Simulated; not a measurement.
# AuF₃H₆NPSi₂: a spread of methods and bases, part 2 of 2

Gaussian basis; the settings change from run to run. The steps go on from the part before.

## (9) CCSD/def2-TZVPP

Options: charge -1, multiplicity 2, restricted open-shell orbitals.

File in.yaml:

```yaml
crystal:
  periodic: [false, false, false]
  atoms:
    - {symbol: F, position_ang: [-3.638346, 2.047717, 0.609046]}
    - {symbol: P, position_ang: [-2.169707, 2.148294, 1.077258]}
    - {symbol: F, position_ang: [-2.396817, 2.222480, 2.602947]}
    - {symbol: F, position_ang: [-1.901339, 3.638357, 0.775586]}
    - {symbol: Au, position_ang: [-0.735383, 0.695683, 0.327212]}
    - {symbol: N, position_ang: [0.571682, -0.634679, -0.370820]}
    - {symbol: Si, position_ang: [1.810843, -0.053917, -1.412632]}
    - {symbol: Si, position_ang: [0.488142, -2.231420, 0.262844]}
    - {symbol: H, position_ang: [1.254354, 0.875563, -2.436582]}
    - {symbol: H, position_ang: [2.457296, -1.202702, -2.106728]}
    - {symbol: H, position_ang: [2.878947, 0.700532, -0.692734]}
    - {symbol: H, position_ang: [-0.921112, -2.715352, 0.307454]}
    - {symbol: H, position_ang: [1.016597, -2.340150, 1.654653]}
    - {symbol: H, position_ang: [1.284834, -3.150396, -0.597515]}
basis:
  gaussian: {orbitals: def2-TZVPP}
total_charge: -1
magnetization: {spin_polarized: false, initial_magnetization: 1}
hamiltonian: {xc: {name: HF}}
correlation: {method: ccsd}
```

Run with:

```console
> dft run in.yaml --threads 4 --pin off --events-out ev --progress --plain --max-ram 41984MiB --backend cuda --devices 0, --max-vram 37GiB
```

What it wrote, cut to the lines that bear on the results:

```text
Functional definition: HF
  name "HF"
  cite "Fock, Z. Phys. 61, 126 (1930) doi:10.1007/BF01340294"
  parent pbe
[...]
2401 factors; integrals over basis functions are off by at most 1.2e-3 eV
[...]
mean field -38368.20031333 eV, -1410.0053546146 hartree, gradient 4.3e-6 eV, S^2 0.750000; 9 other end points of the search recorded, 0 dependent functions left out
[...]
determinant -38368.20031333 eV, -1410.0053546146 hartree, with singles and doubles -38423.51402913 eV, -1412.0380961772 hartree
determinant -38368.04948779 eV, -1409.9998118782 hartree, with singles and doubles -38423.34073214 eV, -1412.0317276305 hartree
determinant -38365.01278802 eV, -1409.8882152201 hartree, with singles and doubles -38420.60355302 eV, -1411.9311381531 hartree
determinant -38364.73023334 eV, -1409.8778315269 hartree, with singles and doubles -38419.93003647 eV, -1411.9063868762 hartree
[...]
determinant -38368.04948779 eV, -1409.9998118782 hartree, with singles and doubles -38423.10193209 eV, -1412.0229518904 hartree
determinant -38365.01278802 eV, -1409.8882152201 hartree, with singles and doubles -38365.01278802 eV, -1409.8882152201 hartree
determinant -38368.20031333 eV, -1410.0053546146 hartree, with singles and doubles -38423.27614225 eV, -1412.0293539958 hartree
determinant -38368.04948779 eV, -1409.9998118782 hartree, with singles and doubles -38423.10479443 eV, -1412.0230570793 hartree
19 core orbitals not correlated, not the lowest: weight in the atoms' cores, before any rotation towards them, 1.000 or more for the frozen orbitals, at most 0.000 for the correlated occupied ones
reference -38368.20031333 eV, -1410.0053546146 hartree; 33, 32 occupied and 338, 339 virtual orbitals, 2401 factors
second order -55.58733047 eV of doubles, -0.03577244 eV of singles
cycle   1  -55.07584342 eV  change   -1.4e-5 eV  update   3.8e-6
Total energy: -38423.27615675 eV, -1412.0293545285 hartree
```

It took 6.7 min on 1 × H100 (card shared with other runs) with 4 threads of AMD EPYC 7R13, shared host; peak host memory 7.1 GiB.

T1 0.015.

## (10) HF/ANO-RCC-VTZP

Changes to in.yaml since step 9:

```diff
@@ -18,6 +18,4 @@
 basis:
-  gaussian: {orbitals: def2-TZVPP}
-total_charge: -1
-magnetization: {spin_polarized: false, initial_magnetization: 1}
+  gaussian: {orbitals: ANO-RCC-VTZP}
 hamiltonian: {xc: {name: HF}}
-correlation: {method: ccsd}
+output: {forces: true}
```

Launched as before.

What it wrote, cut to the lines that bear on the results:

```text
Functional definition: HF
  name "HF"
  cite "Fock, Z. Phys. 61, 126 (1930) doi:10.1007/BF01340294"
  parent pbe
[...]
2573 factors; integrals over basis functions are off by at most 9.9e-4 eV
[...]
mean field -552104.37940989 eV, -20289.4617135242 hartree, gradient 3.2e-5 eV, S^2 0.000000; 0 other end points of the search recorded, 0 dependent functions left out
[...]
reference -552104.37940989 eV, -20289.4617135242 hartree; 81, 81 occupied and 309, 309 virtual orbitals, 2573 factors
Total energy: -552104.37940989 eV, -20289.4617135242 hartree
Relativity: scalar
Atom 0 at    -3.638346     2.047717     0.609046 Å, force     1.146767     0.150418     0.405814 eV/Å
Atom 1 at    -2.169707     2.148294     1.077258 Å, force    -1.489740     1.500931     0.790189 eV/Å
Atom 2 at    -2.396817     2.222480     2.602947 Å, force     0.127179     0.021098    -1.207802 eV/Å
[...]
Atom 4 at    -0.735383     0.695683     0.327212 Å, force    -0.039917     0.007668    -0.009229 eV/Å
Atom 5 at     0.571682    -0.634679    -0.370820 Å, force     0.642982    -0.551543    -0.210523 eV/Å
Atom 6 at     1.810843    -0.053917    -1.412632 Å, force    -0.089597    -0.252955     0.061715 eV/Å
Atom 7 at     0.488142    -2.231420     0.262844 Å, force     0.131929     0.108198    -0.217353 eV/Å
Atom 8 at     1.254354     0.875563    -2.436582 Å, force     0.083325    -0.096941     0.123506 eV/Å
Atom 9 at     2.457296    -1.202702    -2.106728 Å, force    -0.035418     0.218473     0.044266 eV/Å
Atom 10 at     2.878947     0.700532    -0.692734 Å, force    -0.132073    -0.073769    -0.097804 eV/Å
Atom 11 at    -0.921112    -2.715352     0.307454 Å, force     0.170406     0.048642     0.014817 eV/Å
Atom 12 at     1.016597    -2.340150     1.654653 Å, force    -0.081802     0.006476    -0.160471 eV/Å
Atom 13 at     1.284834    -3.150396    -0.597515 Å, force    -0.137910     0.051368     0.171359 eV/Å
Dipole moment:    -0.597796     0.588961     0.292416 e Å
```

It took 16 s on 1 × H100 (card shared with other runs) with 4 threads of AMD EPYC 7R13, shared host; peak host memory 1.9 GiB.

Largest force 2.258 eV/Å, dipole 4.27 D.

## (11) The runs in one table

```
                 level  charge  multiplicity              geometry  functions  energy (eV)     time
    SVWN5/ANO-RCC-VTZP       0             1                shaken        390  -551876.029    8.5 s
      BHLYP/def2-TZVPP       0             1               relaxed        390   -38479.348    1.9 s
CAM-B3LYP/x2c-TZVPPall       0             1  shaken, point charge        431  -552382.582    3.1 s
    BHLYP/x2c-TZVPPall       0             1                shaken        431  -552343.808    3.8 s
    revPBE0/def2-TZVPD       0             3               relaxed        383   -38473.330     11 s
      HSE06/def2-TZVPD      -1             2               relaxed        383   -38466.121     12 s
     wB97/x2c-TZVPPall       0             1               relaxed        431  -552415.557    4.6 s
       CCSD/def2-TZVPP      -1             2               relaxed        390   -38423.276  6.7 min
       HF/ANO-RCC-VTZP       0             1               relaxed        390  -552104.379     16 s
```

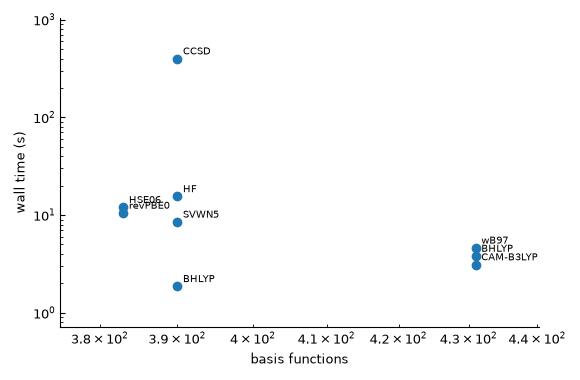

Wall time against the number of basis functions (shared host).

## (12) Results

What follows sums up all 2 parts.

| quantity | value |
| --- | --- |
| runs | 9 |
| quickest | BHLYP/def2-TZVPP, 1.9 s |
| slowest | CCSD/def2-TZVPP, 6.7 min |
| spread of total energies, same state and geometry | 513936.2 eV |
| dipole, same state and geometry | 3.86 to 4.27 D |

**Reading.** Run time spans a factor of 213, from BHLYP/def2-TZVPP to CCSD/def2-TZVPP. The jobs differ in tasks and options as well as level. Total energies at one charge and spin differ by 513936 eV between levels, so only differences within one level mean anything. Some of these runs are scalar-relativistic and others not, which shifts the totals of all-electron atoms past neon by eV; core potentials, where a basis has them, take the core out of the total altogether. At the PBE0-D4/def2-TZVP geometry and in the same state, runs without warnings or point charges leave forces up to 2.26 eV/Å (HF/ANO-RCC-VTZP), against 10.7 eV/Å where the atoms were moved.
